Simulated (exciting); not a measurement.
# Electron–core-hole interaction in the Ca K spectrum of CaTiO3 (perovskite at 1598 K), part 3 of 3

Wanted: the near-edge spectrum and the bound core excitons at the Ca K edge of CaTiO3 (perovskite at 1598 K).

exciting sodium; X-ray absorption, core-level Bethe-Salpeter equation, exchange and statically screened direct term, Tamm-Dancoff, all-electron LAPW+lo LDA.

So far. Step 5 (Independent particles): Maxima (height): 9.8 eV (0.54), 11.7 eV (0.71), 17.5 eV (0.11) and 21.9 eV (0.23). The spectrum differs from the singlet run by 85 % r.m.s. Moving the earlier curve by +3.6 eV leaves 33 %. The highest maximum lies at 11.7 eV (0.71), against 7.8 eV (1.00). Step 6 (Exchange alone): Maxima (height): 9.8 eV (0.54), 11.7 eV (0.71), 17.5 eV (0.11) and 21.9 eV (0.23). The spectrum is that of the independent-particle run within 1 %.

## 7. A changed run

In this try the input is made faulty on purpose, to show what that does.

input.xml reads:

```
<input>
  <title>CaTiO3</title>
  <structure speciespath="." autormt="false" epslat="1.0e-5">
    <crystal>
      <basevect>-5.1952350609 5.1952350609 7.3536802400</basevect>
      <basevect>5.1952350609 -5.1952350609 7.3536802400</basevect>
      <basevect>5.1952350609 5.1952350609 -7.3536802400</basevect>
    </crystal>
    <species speciesfile="Ti.xml" rmt="2.068">
      <atom coord="0.5000000000 0.5000000000 0.0000000000"/>
      <atom coord="0.0000000000 0.0000000000 0.0000000000"/>
    </species>
    <species speciesfile="Ca.xml" rmt="2.274">
      <atom coord="0.2500000000 0.7500000000 0.5000000000"/>
      <atom coord="0.7500000000 0.2500000000 0.5000000000"/>
    </species>
    <species speciesfile="O.xml" rmt="1.499">
      <atom coord="0.7716000000 0.7284000000 0.5000000000"/>
      <atom coord="0.2716000000 0.7716000000 0.0432000000"/>
      <atom coord="0.2284000000 0.2716000000 0.5000000000"/>
      <atom coord="0.7284000000 0.2284000000 0.9568000000"/>
      <atom coord="0.7500000000 0.7500000000 0.0000000000"/>
      <atom coord="0.2500000000 0.2500000000 0.0000000000"/>
    </species>
  </structure>
  <groundstate do="skip" xctype="LDA_PW" ngridk="3 3 4" rgkmax="6.5" gmaxvr="14" nempty="8" swidth="0.001" maxscl="100" epsengy="1e-5"/>
  <xs xstype="BSE" ngridk="1 1 2" ngridq="1 1 2" vkloff="0 0 0" rgkmax="6.5" nempty="64" gqmax="3" lmaxapwwf="5" lmaxemat="2" broad="0.01654" tevout="true">
    <energywindow intv="144.034 145.651" points="439"/>
    <screening screentype="full" nempty="92"/>
    <BSE xas="true" xasspecies="2" xasatom="1" xasedge="K" bsetype="singlet" nstlxas="1 60"/>
    <qpointset>
      <qpoint>0 0 0</qpoint>
    </qpointset>
    <plan>
      <doonly task="xsgeneigvec"/>
      <doonly task="writepmatxs"/>
      <doonly task="scrgeneigvec"/>
      <doonly task="scrwritepmat"/>
      <doonly task="screen"/>
      <doonly task="scrcoulint"/>
      <doonly task="exccoulint"/>
    </plan>
  </xs>
</input>
```

input.xml for the last start (plan only) reads:

```
  <plan>
    <doonly task="bse"/>
  </plan>
```

Started as:

```bash
$ OMP_NUM_THREADS=1 mpirun -n 2 exciting
$ OMP_NUM_THREADS=2 exciting
```

Numbers of over 12 decimals in the logs are rounded to 6 here.

What it wrote:

```text
| EXCITING SODIUM started for task xsgeneigvec ( 301)                          =
One-shot GS runs for BSE calculations
One-shot GS runs for k+qmt/2 grids
Info(xsgeneigvec): Generating eigenvectors for Q-point      1
Info(xsgeneigvec): Generation of eigenvectors finished
| EXCITING SODIUM started for task writepmatxs ( 320)                          =
Info(writepmatxs): Momentum matrix elements finished
| EXCITING SODIUM started for task scrgeneigvec ( 401)                         =
One-shot GS runs for BSE calculations
One-shot GS runs for k+qmt/2 grids
[...]
Info(setup_bse_block): Setting up RR part of hamiltonian
Info(setup_bse_block): Singlet spin state
Info(bse): Diagonalizing RR Hamiltonian (TDA)
Info(bse): Invoking Lapack routine ZHEEVR
       240 eigen solutions found in the interval:
         i1=       1 i2=     240
Info(bse): Writing excition energies and oscillator strengths to text file.
Info(makespectrum_dist): Making spectrum using formula for coupling with time reversed AR basis.
Info(makespectrum_dist): Using formalism for vanishing momentum transfer.
Info(writederived): Writing quantities derived from the macroscopic dielectric function.
Info(bselauncher): Spectrum finished for iqmt=  1
Info(bselauncher): All done for BSE type singlet
```

The job ended after 3.6 min (2 MPI ranks of Intel Xeon Platinum 8488C (Sapphire Rapids), shared host).

Wall time by task: xsgeneigvec 7.5 s, writepmatxs 6.9 s, scrgeneigvec 6.2 s, scrwritepmat 6.6 s, screen 19 s, scrcoulint 20 s, exccoulint 2.4 min, bse 1.2 s.

The input has a fault: a coarse mesh through the zone centre samples only symmetric points. In all it changes the k mesh from 2×2×3 to 1×1×2 and mesh offset from shifted to 0 0 0. Against the singlet run the r.m.s. difference is 41 %. The highest maximum lies at 7.8 eV (0.96), against 7.8 eV (1.00). The first bright state moves from 5.46 to 4.46 eV. The lowest bare transition of this run lies at 0.00 eV, against 0.19. A coarse mesh samples few band energies, and it inflates the long-range part of the attraction. Symmetric points repeat the same band energies.

```
E (eV)  first run  this run
   0.0       0.02      0.01
   1.0       0.04      0.01
   2.0       0.04      0.04
   3.0       0.07      0.04
   4.0       0.19      0.06
   5.0       0.18      0.11
   6.0       0.44      0.45
   7.0       0.54      0.35
   8.0       0.93      0.85
   9.0       0.47      0.29
  10.0       0.36      0.68
  11.0       0.27      0.34
  12.0       0.17      0.42
  13.0       0.10      0.23
  14.0       0.08      0.07
  15.0       0.08      0.04
  16.0       0.08      0.03
  17.0       0.08      0.04
  18.0       0.06      0.06
  19.0       0.08      0.12
  20.0       0.14      0.25
  21.0       0.19      0.38
  22.0       0.17      0.17
  23.0       0.17      0.05
```

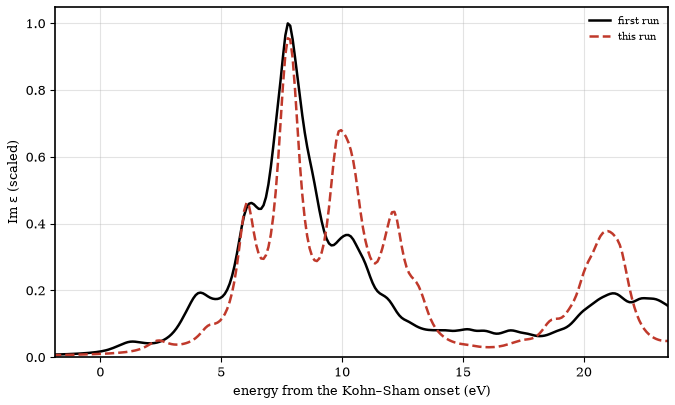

This run beside the first singlet run.

## 8. The levels of theory side by side

```
  level  curve passes 0.15 (eV)  highest maximum (eV)  its height
     IP                     8.1                  11.7        0.71
    RPA                     8.1                  11.7        0.71
singlet                     3.7                   7.8        1.00
```

```
E (eV)    IP   RPA  singlet
   0.0  0.01  0.01     0.02
   1.0  0.01  0.01     0.04
   2.0  0.02  0.02     0.04
   3.0  0.02  0.02     0.07
   4.0  0.04  0.04     0.19
   5.0  0.06  0.06     0.18
   6.0  0.06  0.06     0.44
   7.0  0.11  0.11     0.54
   8.0  0.15  0.15     0.93
   9.0  0.36  0.36     0.47
  10.0  0.53  0.53     0.36
  11.0  0.55  0.55     0.27
  12.0  0.65  0.65     0.17
  13.0  0.41  0.41     0.10
  14.0  0.16  0.16     0.08
  15.0  0.13  0.13     0.08
  16.0  0.12  0.12     0.08
  17.0  0.10  0.10     0.08
  18.0  0.09  0.09     0.06
  19.0  0.07  0.07     0.08
  20.0  0.10  0.10     0.14
  21.0  0.17  0.17     0.19
  22.0  0.23  0.23     0.17
  23.0  0.23  0.23     0.17
```

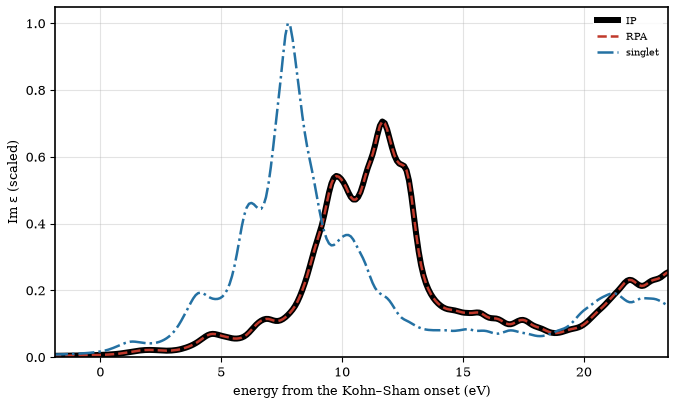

The spectrum at each level.

## 9. What came out

| Item | Value |
| --- | --- |
| absorber and edge | Ca K, atom 3 |
| surroundings | 4 O at 2.63 Å, 4 O at 2.75 Å and 4 O at 2.87 Å (distorted cuboctahedral, site symmetry -42m) |
| first bright state | 5.46 eV from the Kohn–Sham onset, on this mesh |
| highest maximum | 7.8 eV |
| cost of the BSE run | 21 min on 2 MPI ranks of Intel Xeon Platinum 8488C (Sapphire Rapids), shared host; the last task ran on as many threads |

Is a core exciton bound? No bright one: the first bright state (over 5 % of the brightest) lies at 5.46 eV from the Kohn–Sham onset and at 5.28 eV from the lowest bare transition of its own mesh; weaker or dark states reach down to -3.80 eV. Exchange alone changes the independent-particle spectrum by 0.1 % r.m.s. With 12 k points the binding energies are rough, and fine structure above the first lines is partly noise of the mesh. Exchange and the short-range direct term aren't converged in the kernel cutoff. The zero comes from the unshifted 3×3×4 ground-state mesh; it is exact only where the band minimum lies on that mesh. The Kohn–Sham onset, 3931 eV, is no photon energy (tabulated edge of the element: 4038.5 eV): the scale needs a rigid shift. Bands and screening come from semilocal DFT, whose small gap overscreens. Quadrupole transitions, which feed the pre-edge, are left out. Vibrations and energy-dependent lifetimes are left out. The structure is a published determination, not relaxed.

[Banner, clock and machine lines of the logs are left out without a mark of their own.]

[Logs are printed without paths, hosts, clocks, repeated set-up lines and the standing remarks that a program may print on its own settings, such as how far it seeks lower states.]

[Hosts, paths, dates, database ids (printed as entryN), source tags and the programs' standing remarks are cut or masked in the printed files.]
